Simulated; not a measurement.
Run report: Pt$_{12}$NO, single-point calculation (part 1 of 2)

The run: single-point calculation of Pt$_{12}$NO (slab, 14 atoms in the cell). Method and program: DFT PBE, scalar-relativistic, plane waves, PAW, PAW set soft_1, spin-polarised.

The structure derives from an entry of the Crystallography Open Database. Figures and captions count atoms from 1; the log counts them from 0 in places.

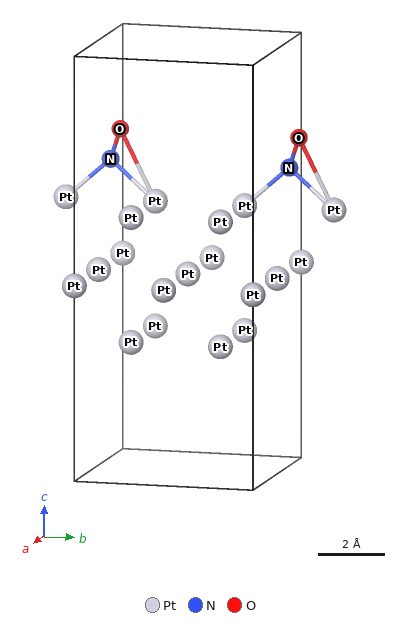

The structure (ball-and-stick view of the cell of the calculation, with the vacuum cut short, seen slightly off an axis).

The input:
```yaml
crystal:
  lattice:
    - [5.6143281323, 0.0, 0.0]
    - [0.0, 5.6143281323, 0.0]
    - [0.0, 0.0, 21.8513792169]
  atoms:
    - { symbol: Pt, position: [0.25, 0.25, 0.1830548068] }
    - { symbol: Pt, position: [0.25, 0.75, 0.1830548068] }
    - { symbol: Pt, position: [0.75, 0.25, 0.1830548068] }
    - { symbol: Pt, position: [0.75, 0.75, 0.1830548068] }
    - { symbol: Pt, position: [0.0, 0.0, 0.2712126036] }
    - { symbol: Pt, position: [0.0, 0.5, 0.2712126036] }
    - { symbol: Pt, position: [0.5, 0.0, 0.2712126036] }
    - { symbol: Pt, position: [0.5, 0.5, 0.2712126036] }
    - { symbol: Pt, position: [0.25, 0.25, 0.3593081763] }
    - { symbol: Pt, position: [0.25, 0.75, 0.3593081763] }
    - { symbol: Pt, position: [0.75, 0.25, 0.3593081763] }
    - { symbol: Pt, position: [0.75, 0.75, 0.3593081763] }
    - { symbol: "N", position: [0.25, 1.0, 0.4160551664], spin: 1.0 }
    - { symbol: O, position: [0.3243086245, 1.0743086245, 0.4628215498] }
basis:
  ecutwfc: 420
kpoints:
  mp_grid: { grid: [5, 5, 1] }
hamiltonian:
  xc: pbe
  pseudopotentials: { kind: paw, paw: { folder: soft_1 } }
scf:
  occupations: { method: gaussian, width: 0.1 }
output:
  forces: true
  eigenvalues: true
  populations: true
  write_density: true
  write_potential: true
  elf: true
  volumetric_format: npy
magnetization:
  spin_polarized: true
efield:
  axis: 3
  dipole_correction: true
  ramp_width: 0.04
```

Launched with:
```bash
dft run input.yaml --threads 8 --pin off --max-ram 22528MiB --backend cpu --events-out ev --progress --plain --runs-dir out
```

The program's output:
```
Engine: dft, aarch64-unknown-linux-gnu
Pseudopotentials: kind: paw
Pseudopotential: Pt, paw, valence charge 18, recommended cutoff 420 eV (normal), [file]
Pseudopotential: N, paw, valence charge 5, recommended cutoff 420 eV (normal), [file]
Pseudopotential: O, paw, valence charge 6, recommended cutoff 420 eV (normal), [file]
Functional definition: PBE
  parameter kappa = 0.804
  parameter beta = 0.06672455060314922
  exchange = pbe_x(kappa = kappa, mu = beta*pi^2/3)
  correlation = pbe_c(beta = beta)
Crystal: 14 atoms, lattice volume = 688.770 Å³
Basis set: ecut = 420 eV, 13469 PW (Γ), exchange–correlation on 80×80×300 points (8 copies of the dense FFT grid, shifted against one another)
Bands: 137, of which v1, the nominal top of the filled ones, is band 114 counted from 1 (113 counted from 0)
Symmetry: 1 space group operations
k-points: 13 of 25 (time reversal used)
Non-local potential: Pt, projectors of the file, l = 0: 3, l = 1: 2, l = 2: 2, l = 3: 1
Non-local potential: N, projectors of the file, l = 0: 2, l = 1: 2, l = 2: 1
Non-local potential: O, projectors of the file, l = 0: 2, l = 1: 2, l = 2: 1
PAW form: soft (Blöchl's): semilocal exchange-correlation on the pseudo side does not see the compensation charge
PAW one-centre angular grid: Pt, 590 points (default); XC on 64 Gauss nodes
PAW one-centre angular grid: N, 110 points (default); XC on 64 Gauss nodes
PAW one-centre angular grid: O, 110 points (default); XC on 64 Gauss nodes
Initial density: superposition of atomic densities (neutral atoms: chi_scale 0, normalization atom)
Starting moments: Σ|m| = 1 μB on 1 of 14 sites
Initial wavefunctions: pseudopotential atomic-orbital guess
Functional: x = pbe(κ = 0.804, μ = 0.2195149727645171), c = pbe(β = 0.06672455060314922)
SCF iter   1: F=—  HF=-151240.356119 eV  |F-HF|=—  |Δ(HF+E_count)|=         —  Δρ=2.86e-2 (↑2.86e-2 ↓2.78e-2)  dr2=2.36e1  dr2_m=4.43e-1  M=0.047 μB ∫|m|=0.121 μB  β_m=0.31  ethr=3.10e-3  p=0.000 e·Å  D=1.95e-7 V/Å  ΔV_dip=-0.00 eV  dr2_dipole=2.79e-1  V_vac-E_F(+/−)=4.69/4.69 eV  ⟨swp⟩=8.7  Hψ=15836  notcnv=0  defer=60
Mixer restart at iter 1: flushing history
efield: sawtooth ramp at fractional position 0.8029 (placed from the atoms, in the widest stretch of the axis that holds none; the zero of the levels goes with the place), width 0.0400; the density the first Hamiltonian is built on has a dipole p = 0.000 e·Å; the dipole correction subtracts the counter field D = 1.95e-7 V/Å, which shifts the + side's vacuum level by -0.00 eV against the − side's; the planar-averaged density in the ramp window peaks in size at 6.2e-6 e/Å³
preconditioner: auto → LDOS  [metal: Δε(μ)=0.020 eV  Ē_g=7.143 eV  σ=0.100 eV  W_gap=0.11  n_scr=122 (ndim 8)  ℏωp=16.1 eV  f_vac=0.639  D(μ)=22.67/eV (n_scr^D=156)]
spin=Collinear: LDOS preconditioning applied to the charge; magnetization (m = ρ↑ − ρ↓) channel mixes plain (no charge-response kernel on spin).
SCF iter   2: F=—  HF=-151237.926139 eV  |F-HF|=—  |Δ(HF+E_count)|=    2.43e0  Δρ=1.59e-2 (↑1.59e-2 ↓1.49e-2)  dr2=7.83e0  dr2_m=2.24e-1  M=0.038 μB ∫|m|=0.097 μB  β_m=0.43  ethr=3.10e-3  p=-0.027 e·Å  D=-7.14e-3 V/Å  ΔV_dip=0.16 eV  dr2_dipole=4.21e-1  V_vac-E_F(+/−)=5.20/5.04 eV  ⟨swp⟩=2.0  Hψ=6063  notcnv=0  defer=346
density mixer auto → msr1: a metal under ldos (density of states about μ 1.96 of a free-electron gas's, 122 screened modes)
SCF iter   3: F=—  HF=-151238.331962 eV  |F-HF|=—  |Δ(HF+E_count)|=   4.06e-1  Δρ=5.87e-3 (↑5.87e-3 ↓5.33e-3)  dr2=1.67e0  dr2_m=3.55e-2  M=0.019 μB ∫|m|=0.050 μB  β_m=0.62  ethr=3.10e-3  p=-0.025 e·Å  D=-6.58e-3 V/Å  ΔV_dip=0.14 eV  dr2_dipole=3.39e-1  V_vac-E_F(+/−)=5.67/5.52 eV  ⟨swp⟩=2.0  Hψ=5477  notcnv=0  defer=346
SCF iter   4: F=—  HF=-151238.613969 eV  |F-HF|=—  |Δ(HF+E_count)|=   2.82e-1  Δρ=2.97e-3 (↑2.97e-3 ↓2.90e-3)  dr2=7.64e-1  dr2_m=9.44e-4  M=0.008 μB ∫|m|=0.017 μB  β_m=0.54  ethr=7.37e-4  p=0.029 e·Å  D=7.64e-3 V/Å  ΔV_dip=-0.17 eV  dr2_dipole=3.65e-4  V_vac-E_F(+/−)=5.41/5.57 eV  ⟨swp⟩=2.2  Hψ=6092  notcnv=0  defer=348
SCF iter   5: F=—  HF=-151238.573095 eV  |F-HF|=—  |Δ(HF+E_count)|=   4.09e-2  Δρ=1.70e-3 (↑1.70e-3 ↓1.66e-3)  dr2=1.98e-1  dr2_m=2.11e-4  M=0.004 μB ∫|m|=0.008 μB  β_m=0.73  ethr=3.37e-4  p=0.030 e·Å  D=7.85e-3 V/Å  ΔV_dip=-0.17 eV  dr2_dipole=2.04e-4  V_vac-E_F(+/−)=5.49/5.67 eV  ⟨swp⟩=1.0  Hψ=3562  notcnv=0  defer=348
SCF iter   6: F=—  HF=-151238.570558 eV  |F-HF|=—  |Δ(HF+E_count)|=   2.54e-3  Δρ=8.91e-4 (↑8.86e-4 ↓8.91e-4)  dr2=4.09e-2  dr2_m=4.45e-5  M=0.004 μB ∫|m|=0.007 μB  β_m=0.78  ethr=8.74e-5  p=0.015 e·Å  D=3.91e-3 V/Å  ΔV_dip=-0.09 eV  dr2_dipole=2.82e-3  V_vac-E_F(+/−)=5.60/5.69 eV  ⟨swp⟩=2.0  Hψ=4835  notcnv=0  defer=348
SCF iter   7: F=—  HF=-151238.567384 eV  |F-HF|=—  |Δ(HF+E_count)|=   3.17e-3  Δρ=3.18e-4 (↑3.18e-4 ↓3.06e-4)  dr2=5.22e-3  dr2_m=1.52e-5  M=0.004 μB ∫|m|=0.006 μB  β_m=0.72  ethr=1.80e-5  p=0.022 e·Å  D=5.77e-3 V/Å  ΔV_dip=-0.13 eV  dr2_dipole=4.67e-5  V_vac-E_F(+/−)=5.55/5.68 eV  ⟨swp⟩=2.0  Hψ=4077  notcnv=0  defer=348
SCF iter   8: F=—  HF=-151238.567244 eV  |F-HF|=—  |Δ(HF+E_count)|=   1.40e-4  Δρ=1.53e-4 (↑1.51e-4 ↓1.53e-4)  dr2=2.43e-3  dr2_m=1.55e-6  M=0.004 μB ∫|m|=0.005 μB  β_m=0.63  ethr=2.30e-6  p=0.023 e·Å  D=6.16e-3 V/Å  ΔV_dip=-0.13 eV  dr2_dipole=2.28e-4  V_vac-E_F(+/−)=5.54/5.67 eV  ⟨swp⟩=2.0  Hψ=5154  notcnv=0  defer=348
SCF iter   9: F=—  HF=-151238.567161 eV  |F-HF|=—  |Δ(HF+E_count)|=   8.23e-5  Δρ=9.08e-5 (↑8.84e-5 ↓9.08e-5)  dr2=7.06e-4  dr2_m=9.17e-7  M=0.004 μB ∫|m|=0.004 μB  β_m=0.60  ethr=1.07e-6  p=0.023 e·Å  D=6.06e-3 V/Å  ΔV_dip=-0.13 eV  dr2_dipole=8.17e-5  V_vac-E_F(+/−)=5.54/5.67 eV  ⟨swp⟩=2.0  Hψ=5000  notcnv=0  defer=348
SCF iter  10: F=—  HF=-151238.567143 eV  |F-HF|=—  |Δ(HF+E_count)|=   1.79e-5  Δρ=3.48e-5 (↑3.48e-5 ↓3.18e-5)  dr2=6.34e-5  dr2_m=2.20e-7  M=0.004 μB ∫|m|=0.004 μB  β_m=0.59  ethr=3.11e-7  p=0.022 e·Å  D=5.85e-3 V/Å  ΔV_dip=-0.13 eV  dr2_dipole=1.49e-6  V_vac-E_F(+/−)=5.54/5.67 eV  ⟨swp⟩=2.1  Hψ=4781  notcnv=0  defer=348
SCF iter  11: F=—  HF=-151238.567147 eV  |F-HF|=—  |Δ(HF+E_count)|=   3.88e-6  Δρ=1.62e-5 (↑1.62e-5 ↓1.47e-5)  dr2=1.25e-5  dr2_m=4.35e-8  M=0.004 μB ∫|m|=0.004 μB  β_m=0.70  ethr=2.79e-8  p=0.022 e·Å  D=5.82e-3 V/Å  ΔV_dip=-0.13 eV  dr2_dipole=1.35e-7  V_vac-E_F(+/−)=5.54/5.67 eV  ⟨swp⟩=2.0  Hψ=5212  notcnv=0  defer=348
SCF iter  12: F=—  HF=-151238.567156 eV  |F-HF|=—  |Δ(HF+E_count)|=   9.17e-6  Δρ=6.91e-6 (↑6.91e-6 ↓6.57e-6)  dr2=2.53e-6  dr2_m=6.24e-9  M=0.003 μB ∫|m|=0.003 μB  β_m=0.68  ethr=5.50e-9  p=0.022 e·Å  D=5.81e-3 V/Å  ΔV_dip=-0.13 eV  dr2_dipole=3.79e-8  V_vac-E_F(+/−)=5.54/5.67 eV  ⟨swp⟩=1.8  Hψ=4155  notcnv=0  defer=348
SCF iter  13: F=—  HF=-151238.567158 eV  |F-HF|=—  |Δ(HF+E_count)|=   1.77e-6  Δρ=2.97e-6 (↑2.97e-6 ↓2.90e-6)  dr2=6.44e-7  dr2_m=3.78e-9  M=0.003 μB ∫|m|=0.003 μB  β_m=0.75  ethr=1.11e-9  p=0.022 e·Å  D=5.81e-3 V/Å  ΔV_dip=-0.13 eV  dr2_dipole=4.55e-8  V_vac-E_F(+/−)=5.54/5.67 eV  ⟨swp⟩=2.0  Hψ=4693  notcnv=0  defer=348
SCF iter  14: F=—  HF=-151238.567158 eV  |F-HF|=—  |Δ(HF+E_count)|=   1.71e-7  Δρ=1.41e-6 (↑1.38e-6 ↓1.41e-6)  dr2=1.69e-7  dr2_m=2.09e-9  M=0.003 μB ∫|m|=0.003 μB  β_m=0.70  ethr=2.84e-10  p=0.022 e·Å  D=5.81e-3 V/Å  ΔV_dip=-0.13 eV  dr2_dipole=1.45e-8  V_vac-E_F(+/−)=5.54/5.67 eV  ⟨swp⟩=1.5  Hψ=4025  notcnv=0  defer=348
SCF iter  15: F=—  HF=-151238.567158 eV  |F-HF|=—  |Δ(HF+E_count)|=   1.34e-7  Δρ=9.02e-7 (↑9.02e-7 ↓7.59e-7)  dr2=3.93e-8  dr2_m=1.88e-9  M=0.003 μB ∫|m|=0.003 μB  β_m=0.69  ethr=4.41e-11  p=0.022 e·Å  D=5.81e-3 V/Å  ΔV_dip=-0.13 eV  dr2_dipole=4.77e-9  V_vac-E_F(+/−)=5.54/5.67 eV  ⟨swp⟩=22.9  Hψ=30835  notcnv=0
SCF iter  16: F=—  HF=-151238.567159 eV  |F-HF|=—  |Δ(HF+E_count)|=   5.59e-8  Δρ=6.30e-7 (↑5.24e-7 ↓6.30e-7)  dr2=9.35e-9  dr2_m=1.60e-9  M=0.002 μB ∫|m|=0.003 μB  β_m=0.67  ethr=1.73e-11  p=0.022 e·Å  D=5.81e-3 V/Å  ΔV_dip=-0.13 eV  dr2_dipole=1.43e-9  V_vac-E_F(+/−)=5.54/5.67 eV  ⟨swp⟩=12.0  Hψ=21883  notcnv=0
SCF iter  17: F=—  HF=-151238.567159 eV  |F-HF|=—  |Δ(HF+E_count)|=   3.64e-9  Δρ=5.36e-7 (↑5.36e-7 ↓5.10e-7)  dr2=4.49e-9  dr2_m=1.35e-9  M=0.002 μB ∫|m|=0.002 μB  β_m=0.67  ethr=4.12e-12  p=0.022 e·Å  D=5.81e-3 V/Å  ΔV_dip=-0.13 eV  dr2_dipole=8.19e-11  V_vac-E_F(+/−)=5.54/5.67 eV  ⟨swp⟩=10.0  Hψ=21540  notcnv=0
SCF iter  18: F=—  HF=-151238.567159 eV  |F-HF|=—  |Δ(HF+E_count)|=   1.70e-8  Δρ=4.38e-7 (↑4.38e-7 ↓4.36e-7)  dr2=7.57e-10  dr2_m=1.14e-9  M=0.002 μB ∫|m|=0.002 μB  β_m=0.83  ethr=1.98e-12  p=0.022 e·Å  D=5.81e-3 V/Å  ΔV_dip=-0.13 eV  dr2_dipole=4.83e-11  V_vac-E_F(+/−)=5.54/5.67 eV  ⟨swp⟩=10.3  Hψ=21386  notcnv=0
SCF iter  19: F=—  HF=-151238.567159 eV  |F-HF|=—  |Δ(HF+E_count)|=   9.92e-9  Δρ=4.45e-7 (↑3.49e-7 ↓4.45e-7)  dr2=6.32e-10  dr2_m=9.36e-10  M=0.002 μB ∫|m|=0.002 μB  β_m=0.92  ethr=1.00e-12  p=0.022 e·Å  D=5.81e-3 V/Å  ΔV_dip=-0.13 eV  dr2_dipole=1.01e-12  V_vac-E_F(+/−)=5.54/5.67 eV  ⟨swp⟩=10.2  Hψ=19906  notcnv=0
SCF iter  20: F=—  HF=-151238.567159 eV  |F-HF|=—  |Δ(HF+E_count)|=   2.12e-9  Δρ=3.27e-7 (↑3.24e-7 ↓3.27e-7)  dr2=5.98e-10  dr2_m=6.23e-10  M=0.002 μB ∫|m|=0.002 μB  β_m=0.96  ethr=1.00e-12  p=0.022 e·Å  D=5.81e-3 V/Å  ΔV_dip=-0.13 eV  dr2_dipole=4.55e-12  V_vac-E_F(+/−)=5.54/5.67 eV  ⟨swp⟩=9.0  Hψ=20787  notcnv=0
SCF iter  21: F=-151238.567159 eV  HF=-151238.567159 eV  |F-HF|=2.33e-10  |Δ(HF+E_count)|=   2.30e-9  Δρ=2.07e-7 (↑2.07e-7 ↓1.80e-7)  dr2=7.60e-10  dr2_m=1.70e-10  M=0.001 μB ∫|m|=0.001 μB  ethr=1.00e-12  p=0.022 e·Å  D=5.81e-3 V/Å  ΔV_dip=-0.13 eV  dr2_dipole=3.54e-12  V_vac-E_F(+/−)=5.54/5.67 eV  ⟨swp⟩=9.9  Hψ=21271  notcnv=0
SCF 1 converged in 21 iterations: F = -151238.567159 eV  dr2 = 7.60e-10
  greatest PAW one-centre occupation: 1.000 electrons in one spin orbital (limit 2), on the Pt atom at site 8 (counted from 0), in its partial waves of l = 0
```

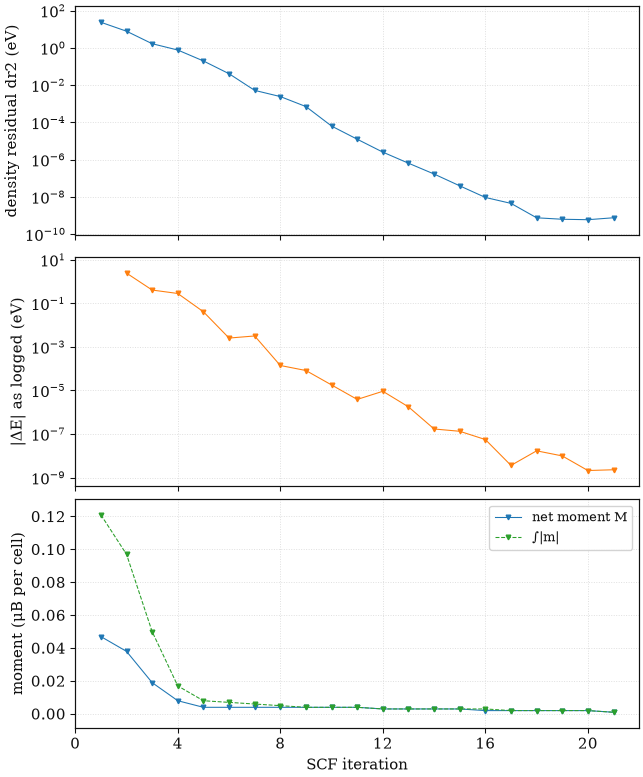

Convergence of the self-consistent field: density residual dr2, size of the energy change and magnetic moment against the SCF iteration. The residual falls almost steadily, with no more than small rises. The net moment stays at 0.0 μB per cell, and ∫|m| falls to zero.

```
WARN: the starting moments were not kept: the SCF closed with an absolute magnetisation of 8.3e-4 μB, where they sum to 1 μB in size (1 site). That is at most 0.1 of that sum. Measured as dr2_m measures the in/out step, that magnetisation stands 3.2e-8 eV from none, at or under the dr2_threshold of 1.0e-7 eV: it is no larger than a step whose dr2_m would equal this threshold. The system may hold no moment; this SCF shows only that its start led to no more than that. To try another start: raise the starting moments (crystal.atoms[].spin, magnetization.per_species, magnetization.initial_magnetization, or on a non-collinear deck that types none of these the spinor_matrix: blocks that start its atoms; where the total moment is fixed, keep their sum and leave initial_magnetization as it is; typed ones take the place of any that the run laid by itself, positive ones on a crystal's lanthanoids without a Hubbard term where scf.initial_density.shell_occupations: [] is typed) or, if the notice of its spin-set hold's release reads "site moments contracting" or "site moments show no strong build", lengthen the hold (scf.mixing.spin_hold: { on: { confirm: 4 } }). Each may lead to a state that holds a moment. A second SCF, from the converged charge density, with the starting moments and any scf.initial_density.shell_occupations laid on it anew, would have followed, and was not run: the deck does not ask for one (magnetization.retry_lost_moments is false, the default). To let it run, set magnetization.retry_lost_moments: true and run the deck again, where that key's refused combinations let it; where memory then withholds it, that run's warning says so.
WARN: The input density's exchange-correlation potential varies sharply where the density is thin. Do not read a vacuum level from v_tot or v_xc, or from such a field of the output density. On a cell that repeats whose density bears no net charge and no dipole along the vacuum's axis use v_es (v_loc + v_h of the components); under efield.dipole_correction with no amplitude use v_es + v_field, which holds any external_charges[].barrier, or the levels of the report's work_function block, which leave it out; under a non-zero efield.amplitude the vacuum is tilted and has no level; on a cell that repeats and bears such a dipole with no correction it is tilted too, and efield.dipole_correction with no amplitude gives each side of its ramp a level where efield: is served; in a cell that repeats whose density bears a net charge (total_charge, or a fill off its count) it is curved and has none; of a slab under crystal.periodic whose density bears no net charge use v_es, which has a level on each side, short of where the two are joined; of another it falls or rises all the way out and has none; of a slab beside external_charges read slab_vacuum_level instead, which it has where they leave it neutral. The grid or the basis barely resolves most such structure, and the values can differ between equally converged runs; as a rule a tighter scf.convergence.dr2_threshold does not remove it. Where the density itself ripples (under the LDA too) a higher basis.ecutwfc lessens it. The files hold the spikes' plane waves up to the density's cutoff. Files: v_tot and the like, and their columns of v_z.tsv (output.write_potential); v_xc and the like, and their columns of v_comp_z.tsv (output.write_potential_components); where files of the output density stand in their place, no point of their own thin density is over the threshold below, and this is of outcome.potential() and, of a run that writes arrays (npy), the arrays of these names. Measured: with its Gaussian average of σ = 0.25 Å subtracted twice, the exchange-correlation potential is over 0.1 eV at 7 of the grid points where the equally averaged density (valence and model cores) is under 1e-3 e/Å³, and 0.112 eV at the most among them, at an averaged density of 6.4e-8 e/Å³. See output.write_potential in the manual, Limitations
SCF converged after 21 iterations
Magnetization: 0.0008 μB (113.5004 up, 113.4996 down)
Absolute magnetization: 0.0008 μB (∫|ρ↑−ρ↓|, with the PAW one-centre terms)
Spin contamination: 0.0000 ħ² per cell (⟨S²⟩ above its minimum at these occupations)
Per-site moments (μB) at R_I (Å): [(7.948849997016302e-5, 1.1409920233590907), (8.15443969564973e-5, 1.1409920233590907), (4.9600505180971606e-5, 1.1409920233590907), (5.0235851885451154e-5, 1.1409920233590907), (7.394310626921995e-5, 1.140601485273275), (8.487958024791914e-5, 1.140601485273275), (7.097874076712587e-5, 1.140601485273275), (7.77853388568724e-5, 1.140601485273275), (1.9789049053713324e-5, 0.7725589286200225), (1.9089222795340085e-5, 0.7725589286200225), (8.149039251034159e-5, 1.140601485273275), (8.072272529903867e-5, 1.140601485273275), (-5.539238440458477e-7, 0.48675000067683216), (-1.4865922614087415e-6, 0.48675000067683216)]
Free energy (F): -151238.567159 eV
Harris-Foulkes:  -151238.567159 eV  (|F-HF|=2.33e-10)
Internal energy: -151238.437016 eV  (E = F + TS)
E sigma→0 (E₀):  -151238.502087 eV
Entropy (-TS):   -0.130142 eV (-9.296 meV/atom)
Fermi energy:    2.315050 eV
Dipole field:    D = 0.005812 V/Å  (p = 0.022124 e·Å, saw-weighted, corrected)
Work function:   Φ+ = 5.5423 eV   Φ− = 5.6693 eV
Levels:          The Fermi level and band energies are counted from a zero that moves with the ramp; work functions are not
```

Run time: the PBE single point behind this (14 atoms in its input) needed 3.6 min of wall time on 8 threads of Arm Neoverse N1, with a peak memory of 4.2 GiB. The host was shared, so the time is rough. The program was a development build.
